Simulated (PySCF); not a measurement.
# Si3H8: a look at the electrons

Aim: take Si3H8 and analyse its density (charges, bond critical points, surface potential), see where an electron leaves and enters and measure its response to a uniform field.

The runs use PySCF 2.14.0; levels as typed in each script, gas phase, geometry from GFN2-xTB.

## 1. Starting geometry

SMILES `[SiH3][SiH2][SiH3]`, 11 atoms, charge 0, spin multiplicity 1.

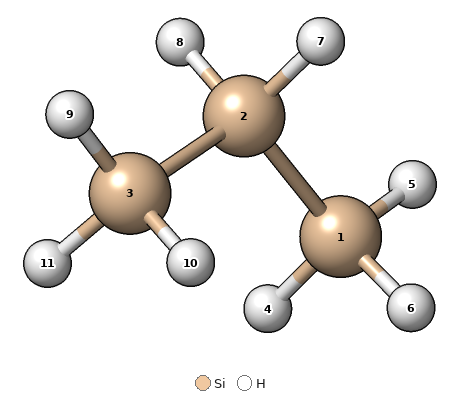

The structure; silicon light orange, hydrogen white; atoms are numbered from 1 in the order of the file.

As a file:

```csv
atom,x (Å),y (Å),z (Å)
Si1,-1.96413,-0.39116,0.00104
Si2,-0.00001,0.83322,0.00000
Si3,1.96414,-0.39115,-0.00104
H4,-2.05348,-1.26499,1.17444
H5,-3.18327,0.42073,-0.00975
H6,-2.05473,-1.26496,-1.17228
H7,-0.00052,1.75285,-1.15165
H8,0.00052,1.75283,1.15169
H9,3.18328,0.42073,0.00976
H10,2.05349,-1.26497,-1.17445
H11,2.05473,-1.26500,1.17226
```

## 2. Density, bond paths and surface potential (PBE0/def2-tzvp)

File input.py:

```python
import numpy as np
from pyscf import gto, scf, dft
from pyscf.scf import atom_ks, atom_hf
from scipy.linalg import block_diag

def solve(mol, dm0=None, hcore=None):
    mf = (dft.UKS if mol.spin else dft.RKS)(mol, xc='pbe0')
    mf.grids.level = 3
    mf = mf.density_fit(auxbasis='def2-universal-jkfit')
    mf.conv_tol, mf.max_cycle = 1e-8, 80
    if hcore is not None:
        mf.get_hcore = lambda *args: hcore
    mf.kernel(dm0)
    if not mf.converged:
        mf = mf.newton().run(mf.mo_coeff, mf.mo_occ, max_cycle=30)
    assert mf.converged, 'SCF not converged'
    return mf

mol = gto.M(atom='''
Si    -1.96413    -0.39116     0.00104
Si    -0.00001     0.83322     0.00000
Si     1.96414    -0.39115    -0.00104
H     -2.05348    -1.26499     1.17444
H     -3.18327     0.42073    -0.00975
H     -2.05473    -1.26496    -1.17228
H     -0.00052     1.75285    -1.15165
H      0.00052     1.75283     1.15169
H      3.18328     0.42073     0.00976
H      2.05349    -1.26497    -1.17445
H      2.05473    -1.26500     1.17226
''', basis='def2-tzvp', charge=0, spin=0, verbose=4)
mf = solve(mol)
mf.analyze()
# spherically averaged free atoms, for the promolecule
atm = atom_ks.get_atm_nrks(mol, xc='pbe0')
pro = block_diag(*[(atm[a[0]][2] * atm[a[0]][3]) @ atm[a[0]][2].T for a in mol._atom])
np.savez('result.npz', e=mf.e_tot, c=mf.mo_coeff, occ=mf.mo_occ, eps=mf.mo_energy, pro=pro, dip=mf.dip_moment(verbose=0), s2=mf.spin_square()[0])
```

Launch:

```console
$ OMP_NUM_THREADS=1 python input.py
```

Log:

```text
[ENV] PYSCF_TMPDIR <dir>
[ENV] PYSCF_MAX_MEMORY 2200
[INPUT] verbose = 4
[INPUT] num. atoms = 11
[INPUT] num. electrons = 50
[INPUT] charge = 0
[INPUT] spin (= nelec alpha-beta = 2S) = 0
[INPUT] symmetry False subgroup None
[INPUT] Mole.unit = angstrom
[INPUT] Symbol           X                Y                Z      unit          X                Y                Z       unit  Magmom
[INPUT]  1 Si    -1.964130000000  -0.391160000000   0.001040000000 AA   -3.711667773042  -0.739185270885   0.001965315170 Bohr   0.0
[INPUT]  2 Si    -0.000010000000   0.833220000000   0.000000000000 AA   -0.000018897261   1.574557601510   0.000000000000 Bohr   0.0
[INPUT]  3 Si     1.964140000000  -0.391150000000  -0.001040000000 AA    3.711686670303  -0.739166373624  -0.001965315170 Bohr   0.0
[INPUT]  4 H     -2.053480000000  -1.264990000000   1.174440000000 AA   -3.880514802272  -2.390484650314   2.219369949734 Bohr   0.0
[INPUT]  5 H     -3.183270000000   0.420730000000  -0.009750000000 AA   -6.015508480544   0.795064472388  -0.018424829715 Bohr   0.0
[INPUT]  6 H     -2.054730000000  -1.264960000000  -1.172280000000 AA   -3.882876959928  -2.390427958530  -2.215288141305 Bohr   0.0
[INPUT]  7 H     -0.000520000000   1.752850000000  -1.151650000000 AA   -0.000982657585   3.312406437444  -2.176303091355 Bohr   0.0
[INPUT]  8 H      0.000520000000   1.752830000000   1.151690000000 AA    0.000982657585   3.312368642921   2.176378680400 Bohr   0.0
[INPUT]  9 H      3.183280000000   0.420730000000   0.009760000000 AA    6.015527377805   0.795064472388   0.018443726976 Bohr   0.0
[INPUT] 10 H      2.053490000000  -1.264970000000  -1.174450000000 AA    3.880533699533  -2.390446855791  -2.219388846995 Bohr   0.0
[INPUT] 11 H      2.054730000000  -1.265000000000   1.172260000000 AA    3.882876959928  -2.390503547575   2.215250346783 Bohr   0.0

nuclear repulsion = 193.826619425273
number of shells = 71
number of NR pGTOs = 253
number of NR cGTOs = 159
basis = def2-tzvp
ecp = {}

******** <class 'pyscf.df.df_jk.DFRKS'> ********
method = DFRKS
initial guess = minao
damping factor = 0
level_shift factor = 0
DIIS = <class 'pyscf.scf.diis.CDIIS'>
diis_start_cycle = 1
diis_space = 8
diis_damp = 0
SCF conv_tol = 1e-08
SCF conv_tol_grad = None
SCF max_cycles = 80
direct_scf = False
XC library pyscf.dft.libxc version 7.0.0
    S. Lehtola, C. Steigemann, M. J.T. Oliveira, and M. A.L. Marques.,  SoftwareX 7, 1–5 (2018)
XC functionals = pbe0
    C. Adamo and V. Barone.,  J. Chem. Phys. 110, 6158 (1999)
    M. Ernzerhof and G. E. Scuseria.,  J. Chem. Phys. 110, 5029 (1999)
radial grids:
    Treutler-Ahlrichs [JCP 102, 346 (1995); DOI:10.1063/1.469408] (M4) radial grids

becke partition: Becke, JCP 88, 2547 (1988); DOI:10.1063/1.454033
pruning grids: <function nwchem_prune at 0x77ad0f18f600>
grids dens level: 3
symmetrized grids: False
atomic radii adjust function: <function treutler_atomic_radii_adjust at 0x77ad0f18fba0>
small_rho_cutoff = 0
Set gradient conv threshold to 0.0001
Initial guess from minao.
tot grids = 136008
******** <class 'pyscf.df.df.DF'> ********
auxbasis = def2-universal-jkfit
init E= -872.635639849217
  HOMO = -0.310225673827285  LUMO = -0.0521705083874728  gap/eV = 7.02204
cycle= 1 E= -872.913672343412  delta_E= -0.278  |g|= 0.159  |ddm|= 2.26
  HOMO = -0.311256997925476  LUMO = -0.0211878849195681  gap/eV = 7.89318
cycle= 2 E= -872.917631329894  delta_E= -0.00396  |g|= 0.0745  |ddm|= 0.163
  HOMO = -0.302485150458322  LUMO = -0.0144530867446591  gap/eV = 7.83775
cycle= 3 E= -872.918660795871  delta_E= -0.00103  |g|= 0.0213  |ddm|= 0.0674
  HOMO = -0.307932985509391  LUMO = -0.0182912460300528  gap/eV = 7.88155
cycle= 4 E= -872.918819166462  delta_E= -0.000158  |g|= 0.00496  |ddm|= 0.025
  HOMO = -0.307169479630868  LUMO = -0.0176868993431523  gap/eV = 7.87722
cycle= 5 E= -872.918828367864  delta_E= -9.2e-06  |g|= 0.000489  |ddm|= 0.00546
  HOMO = -0.307061058767403  LUMO = -0.0175873987231068  gap/eV = 7.87698
cycle= 6 E= -872.918828427401  delta_E= -5.95e-08  |g|= 9.72e-05  |ddm|= 0.000544
  HOMO = -0.307074349535855  LUMO = -0.0175933999135509  gap/eV = 7.87718
cycle= 7 E= -872.918828430308  delta_E= -2.91e-09  |g|= 1.2e-05  |ddm|= 0.000122
  HOMO = -0.307072988575392  LUMO = -0.0175929597231335  gap/eV = 7.87715
Extra cycle  E= -872.918828430341  delta_E= -3.34e-11  |g|= 8.66e-06  |ddm|= 2.16e-05
converged SCF energy = -872.918828430341
**** SCF Summaries ****
Total Energy =                        -872.918828430341250
Nuclear Repulsion Energy =             193.826619425273378
One-electron Energy =                -1595.060859310808382
Two-electron Energy =                  528.315411455193612
Two-electron Coulomb Energy =          593.695557109011929
DFT Exchange-Correlation Energy =      -65.380145653818332
HOMO-LUMO gap [eV] =                     7.877152810179544
**** MO energy ****
MO #1   energy= -66.239496721109   occ= 2
MO #2   energy= -66.2370859900845  occ= 2
MO #3   energy= -66.2370838034342  occ= 2
MO #4   energy= -5.32461214594433  occ= 2
MO #5   energy= -5.32233668183723  occ= 2
MO #6   energy= -5.32233013180589  occ= 2
MO #7   energy= -3.65790402220393  occ= 2
MO #8   energy= -3.65784454676476  occ= 2
MO #9   energy= -3.6576860160004   occ= 2
MO #10  energy= -3.65560620866255  occ= 2
MO #11  energy= -3.6555663137413   occ= 2
MO #12  energy= -3.65549952838456  occ= 2
MO #13  energy= -3.65549867930596  occ= 2
MO #14  energy= -3.65543353539408  occ= 2
MO #15  energy= -3.65542471087172  occ= 2
MO #16  energy= -0.601500323513154 occ= 2
MO #17  energy= -0.557980642045742 occ= 2
MO #18  energy= -0.506557728854951 occ= 2
MO #19  energy= -0.383392281708815 occ= 2
MO #20  energy= -0.374082708494189 occ= 2
MO #21  energy= -0.363155548617461 occ= 2
MO #22  energy= -0.362243186344871 occ= 2
MO #23  energy= -0.346395518724698 occ= 2
MO #24  energy= -0.324627709020788 occ= 2
MO #25  energy= -0.307072988575392 occ= 2
MO #26  energy= -0.0175929597231335 occ= 0
MO #27  energy= -0.00174520877512663 occ= 0
MO #28  energy= 0.0138875237543979 occ= 0
MO #29  energy= 0.0168805233979634 occ= 0
MO #30  energy= 0.0201342653747263 occ= 0
MO #31  energy= 0.0428614234294145 occ= 0
MO #32  energy= 0.0712806797992086 occ= 0
MO #33  energy= 0.0721229449249307 occ= 0
MO #34  energy= 0.0777652955530678 occ= 0
MO #35  energy= 0.0912569119554583 occ= 0
MO #36  energy= 0.129054776512707  occ= 0
MO #37  energy= 0.142934987965184  occ= 0
MO #38  energy= 0.154516915430589  occ= 0
MO #39  energy= 0.158698165950937  occ= 0
MO #40  energy= 0.161728897766318  occ= 0
MO #41  energy= 0.18451282173176   occ= 0
MO #42  energy= 0.191149921830303  occ= 0
MO #43  energy= 0.200210439079165  occ= 0
MO #44  energy= 0.201720352482947  occ= 0
MO #45  energy= 0.208825617370758  occ= 0
MO #46  energy= 0.224262050457286  occ= 0
MO #47  energy= 0.281267761759901  occ= 0
MO #48  energy= 0.297019421935168  occ= 0
MO #49  energy= 0.307822334952692  occ= 0
MO #50  energy= 0.318027936020802  occ= 0
MO #51  energy= 0.319457683322422  occ= 0
MO #52  energy= 0.326729475339799  occ= 0
MO #53  energy= 0.344517763773477  occ= 0
MO #54  energy= 0.346998449833308  occ= 0
MO #55  energy= 0.351770111530831  occ= 0
MO #56  energy= 0.374283763270328  occ= 0
MO #57  energy= 0.379238288972873  occ= 0
MO #58  energy= 0.403991140819539  occ= 0
MO #59  energy= 0.430049733606722  occ= 0
MO #60  energy= 0.44683385305725   occ= 0
MO #61  energy= 0.471259330152475  occ= 0
MO #62  energy= 0.47351385859201   occ= 0
...
pop of  2 Si 4py          0.00888
pop of  2 Si 4pz          0.00870
pop of  2 Si 5px          0.00021
pop of  2 Si 5py          0.00025
pop of  2 Si 5pz          0.00028
pop of  2 Si 6px          0.00002
pop of  2 Si 6py          0.00003
pop of  2 Si 6pz          0.00004
pop of  2 Si 3dxy         0.00807
pop of  2 Si 3dyz         0.00759
pop of  2 Si 3dz^2        0.00698
pop of  2 Si 3dxz         0.00017
pop of  2 Si 3dx2-y2      0.00212
pop of  2 Si 4dxy         0.00149
pop of  2 Si 4dyz         0.00234
pop of  2 Si 4dz^2        0.00101
pop of  2 Si 4dxz         0.00052
pop of  2 Si 4dx2-y2      0.00137
pop of  2 Si 4f-3         0.00095
pop of  2 Si 4f-2         0.00002
pop of  2 Si 4f-1         0.00130
pop of  2 Si 4f+0         0.00005
pop of  2 Si 4f+1         0.00011
pop of  2 Si 4f+2         0.00022
pop of  2 Si 4f+3         0.00013
pop of  3 H 1s            1.06573
pop of  3 H 2s            0.00350
pop of  3 H 3s            0.00049
pop of  3 H 2px           0.00004
pop of  3 H 2py           0.00132
pop of  3 H 2pz           0.00225
pop of  4 H 1s            1.05977
pop of  4 H 2s            0.00366
pop of  4 H 3s            0.00042
pop of  4 H 2px           0.00254
pop of  4 H 2py           0.00102
pop of  4 H 2pz           0.00001
pop of  5 H 1s            1.06609
pop of  5 H 2s            0.00348
pop of  5 H 3s            0.00049
pop of  5 H 2px           0.00004
pop of  5 H 2py           0.00131
pop of  5 H 2pz           0.00225
pop of  6 H 1s            1.05434
pop of  6 H 2s            0.00334
pop of  6 H 3s            0.00043
pop of  6 H 2px           0.00002
pop of  6 H 2py           0.00132
pop of  6 H 2pz           0.00180
pop of  7 H 1s            1.05434
pop of  7 H 2s            0.00334
pop of  7 H 3s            0.00043
pop of  7 H 2px           0.00002
pop of  7 H 2py           0.00132
pop of  7 H 2pz           0.00180
pop of  8 H 1s            1.05977
pop of  8 H 2s            0.00366
pop of  8 H 3s            0.00042
pop of  8 H 2px           0.00254
pop of  8 H 2py           0.00102
pop of  8 H 2pz           0.00001
pop of  9 H 1s            1.06573
pop of  9 H 2s            0.00350
pop of  9 H 3s            0.00049
pop of  9 H 2px           0.00004
pop of  9 H 2py           0.00132
pop of  9 H 2pz           0.00225
pop of  10 H 1s           1.06609
pop of  10 H 2s           0.00348
pop of  10 H 3s           0.00049
pop of  10 H 2px          0.00004
pop of  10 H 2py          0.00131
pop of  10 H 2pz          0.00225
 ** Mulliken atomic charges  **
charge of    0Si =      0.22466
charge of    1Si =      0.10198
charge of    2Si =      0.22466
charge of    3H =     -0.07332
charge of    4H =     -0.06742
charge of    5H =     -0.07366
charge of    6H =     -0.06124
charge of    7H =     -0.06124
charge of    8H =     -0.06742
charge of    9H =     -0.07332
charge of   10H =     -0.07366
Dipole moment(X, Y, Z, Debye): -0.00004,  0.12984, -0.00002
Spherically averaged atomic KS for {'Si', 'H'}

******** <class 'pyscf.scf.atom_ks.AtomSphAverageRKS'> ********
method = AtomSphAverageRKS
initial guess = vsap
damping factor = 0
level_shift factor = 0
diis_start_cycle = 1
diis_space = 12
SCF conv_tol = 1e-09
SCF conv_tol_grad = None
SCF max_cycles = 50
direct_scf = True
direct_scf_tol = 1e-13
XC library pyscf.dft.libxc version 7.0.0
    S. Lehtola, C. Steigemann, M. J.T. Oliveira, and M. A.L. Marques.,  SoftwareX 7, 1–5 (2018)
XC functionals = pbe0
    C. Adamo and V. Barone.,  J. Chem. Phys. 110, 6158 (1999)
    M. Ernzerhof and G. E. Scuseria.,  J. Chem. Phys. 110, 5029 (1999)
radial grids:
    Treutler-Ahlrichs [JCP 102, 346 (1995); DOI:10.1063/1.469408] (M4) radial grids

becke partition: Becke, JCP 88, 2547 (1988); DOI:10.1063/1.454033
pruning grids: <function nwchem_prune at 0x77ad0f18f600>
grids dens level: 3
symmetrized grids: False
atomic radii adjust function: <function treutler_atomic_radii_adjust at 0x77ad0f18fba0>
User specified grid scheme (100, 434)
small_rho_cutoff = 0
Set gradient conv threshold to 3.16228e-05
tot grids = 24008
init E= -95.3369632218223
cycle= 1 E= -95.3430488440835  delta_E= -0.00609  |g|=    0  |ddm|= 0.194
cycle= 2 E= -95.3434771404567  delta_E= -0.000428  |g|=    0  |ddm|= 0.0854
cycle= 3 E= -95.343596240788  delta_E= -0.000119  |g|=    0  |ddm|= 0.0394
cycle= 4 E= -95.3436225231282  delta_E= -2.63e-05  |g|=    0  |ddm|= 0.0207
cycle= 5 E= -95.3436303166929  delta_E= -7.79e-06  |g|=    0  |ddm|= 0.0104
cycle= 6 E= -95.3436318180443  delta_E= -1.5e-06  |g|=    0  |ddm|= 0.00502
cycle= 7 E= -95.3436322637727  delta_E= -4.46e-07  |g|=    0  |ddm|= 0.00252
cycle= 8 E= -95.3436323494054  delta_E= -8.56e-08  |g|=    0  |ddm|= 0.0012
cycle= 9 E= -95.3436323748282  delta_E= -2.54e-08  |g|=    0  |ddm|= 0.000603
cycle= 10 E= -95.343632379712  delta_E= -4.88e-09  |g|=    0  |ddm|= 0.000288
cycle= 11 E= -95.3436323815071  delta_E= -1.8e-09  |g|=    0  |ddm|= 8.47e-05
cycle= 12 E= -95.343632381542  delta_E= -3.48e-11  |g|=    0  |ddm|= 1.02e-05
Extra cycle  E= -95.3436323815438  delta_E= -1.82e-12  |g|=    0  |ddm|= 6.21e-06
Atomic HF for atom  Si  converged. SCF energy = -95.3436323815438

******** <class 'pyscf.scf.atom_ks.AtomSphAverageRKS'> ********
method = AtomSphAverageRKS
initial guess = vsap
damping factor = 0
level_shift factor = 0
diis_start_cycle = 1
diis_space = 12
SCF conv_tol = 1e-09
SCF conv_tol_grad = None
SCF max_cycles = 50
direct_scf = True
direct_scf_tol = 1e-13
XC library pyscf.dft.libxc version 7.0.0
    S. Lehtola, C. Steigemann, M. J.T. Oliveira, and M. A.L. Marques.,  SoftwareX 7, 1–5 (2018)
XC functionals = pbe0
    C. Adamo and V. Barone.,  J. Chem. Phys. 110, 6158 (1999)
    M. Ernzerhof and G. E. Scuseria.,  J. Chem. Phys. 110, 5029 (1999)
radial grids:
    Treutler-Ahlrichs [JCP 102, 346 (1995); DOI:10.1063/1.469408] (M4) radial grids

becke partition: Becke, JCP 88, 2547 (1988); DOI:10.1063/1.454033
pruning grids: <function nwchem_prune at 0x77ad0f18f600>
grids dens level: 3
symmetrized grids: False
atomic radii adjust function: <function treutler_atomic_radii_adjust at 0x77ad0f18fba0>
User specified grid scheme (100, 434)
small_rho_cutoff = 0
Set gradient conv threshold to 3.16228e-05
tot grids = 26240
init E= 193.401896423527
cycle= 1 E= 193.391221254279  delta_E= -0.0107  |g|=    0  |ddm|= 0.281
cycle= 2 E= 193.39116325727  delta_E= -5.8e-05  |g|=    0  |ddm|= 0.0157
cycle= 3 E= 193.391162815523  delta_E= -4.42e-07  |g|=    0  |ddm|= 0.00174
cycle= 4 E= 193.391162812251  delta_E= -3.27e-09  |g|=    0  |ddm|= 0.000124
cycle= 5 E= 193.391162812232  delta_E= -1.94e-11  |g|=    0  |ddm|= 6.32e-06
Extra cycle  E= 193.391162812227  delta_E= -5.06e-12  |g|=    0  |ddm|= 5.82e-06
Atomic HF for atom  H  converged. SCF energy = 193.391162812227
```

Run time: 16 s. Hardware: 1 thread of Intel Xeon Platinum 8259CL at 2.50GHz (Skylake/Cascade Lake), shared host; peak memory 0.62 GiB.

The free atoms at the end serve only for the promolecule density; their printed energies are not used.

## 3. Post-processing

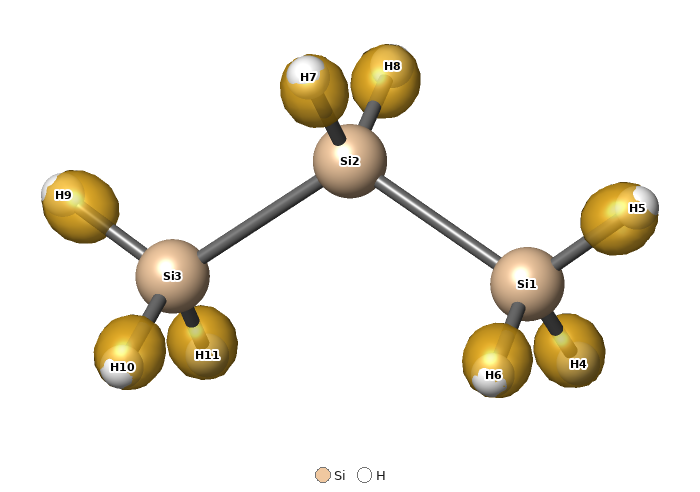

Deformation density (molecule less spherical, spin-averaged free atoms at the same positions), surfaces at ±0.3 e/Å³; yellow: gain, teal: loss.

**How much density has each bond gained at its critical point, relative to the free atoms?**

Si1–Si2 and Si2–Si3: +0.25 e/Å³ at the bond critical point (bond length 2.31 Å, Mayer order 1.0). Si1–H5 and Si3–H9: +0.22 e/Å³ at the bond critical point (bond length 1.47 Å, Mayer order 0.9). Si1–H4, Si3–H10, Si1–H6 and Si3–H11: +0.21 e/Å³ at the bond critical point (bond length 1.47 Å, Mayer order 0.9). Si2–H7 and Si2–H8: +0.20 e/Å³ at the bond critical point (bond length 1.47 Å, Mayer order 0.9). In all, 2.6 electrons are displaced relative to the promolecule.

**Where do the Hirshfeld charges lie?**

The highest Hirshfeld charge is on Si1 and Si3 (+0.21 e), the lowest on H4, H6, H10 and H11 (−0.07 e).

```csv
atom,charge (e)
Si1,+0.21
Si2,+0.14
Si3,+0.21
H4,−0.07
H5,−0.07
H6,−0.07
H7,−0.07
H8,−0.07
H9,−0.07
H10,−0.07
H11,−0.07
```

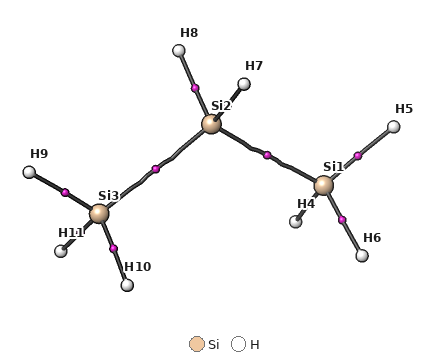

Molecular graph of the electron density (QTAIM): bond paths, bond critical points (magenta), ring points (cyan, if any); weak paths are dashed.

**How many critical points of each kind are there, and does the count close?**

11 nuclei, 10 bond, 0 ring and 0 cage critical points: 11 − 10 + 0 − 0 = 1, as the Poincaré–Hopf relation requires.

**What does the calculation give at each kind of bond critical point?**

```tsv
bond	length (Å)	ρ (a.u.)	∇²ρ (a.u.)	ε	H (a.u.)
Si1–H5 (×2)	1.465	0.122	+0.19	0.01	−0.075
Si1–H4 (×4)	1.466	0.122	+0.20	0.02	−0.075
Si2–H7 (×2)	1.474	0.120	+0.19	0.02	−0.073
Si1–Si2 (×2)	2.314	0.095	−0.17	0.01	−0.050
```

**What kind of interaction is Si1–H5?**

Polar or intermediate (positive Laplacian, negative energy density H): ρ = 0.122, ∇²ρ = +0.19, H = −0.075 a.u.

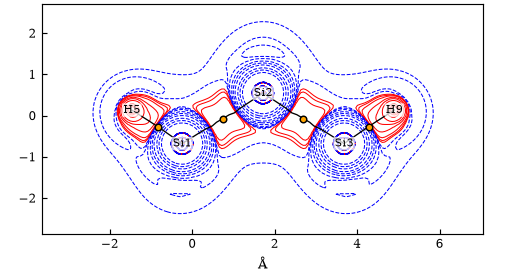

Negative Laplacian of the density (−∇²ρ) in the plane of Si1, Si2, Si3, H5 and H9 (solid red lines positive, dashed blue lines negative, contours at ±0.02 to ±8 a.u.), with bond paths and bond critical points (dots).

**At which bond critical points in this plane is charge locally concentrated, and at which depleted?**

Concentrated (∇²ρ < 0): Si1–Si2 and Si2–Si3 (−0.17 a.u.). Depleted (∇²ρ > 0): Si1–H5 and Si3–H9 (+0.19 a.u., H = −0.075). A positive Laplacian with clearly negative H marks a bond with a covalent part that is not a plain shared pair: a strongly polar bond, a metal-ligand bond, or a charge-shift bond such as F–F or O–O.

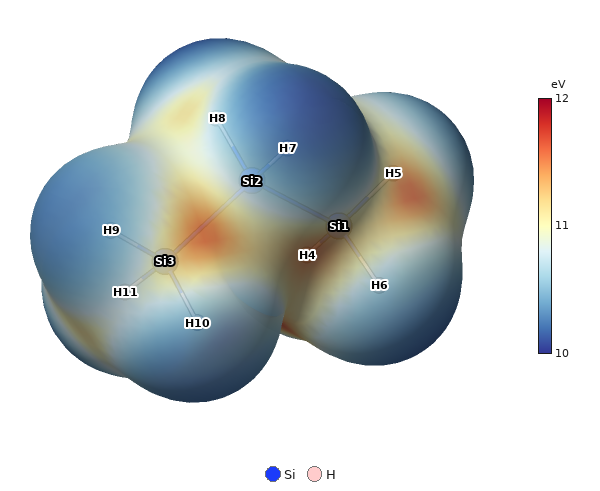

Average local ionisation energy on the surface of electron density 0.001 a.u.

**Where are the most loosely bound electrons on this surface?**

The lowest local ionisation energy is 10.1 eV, 1.5 Å from H8, and at symmetry-equivalent points. Further minima include 10.2 eV, 1.5 Å from H11, and at symmetry-equivalent points. For comparison, the highest occupied orbital lies at −8.4 eV.

(Continued in part 2 of 3.)
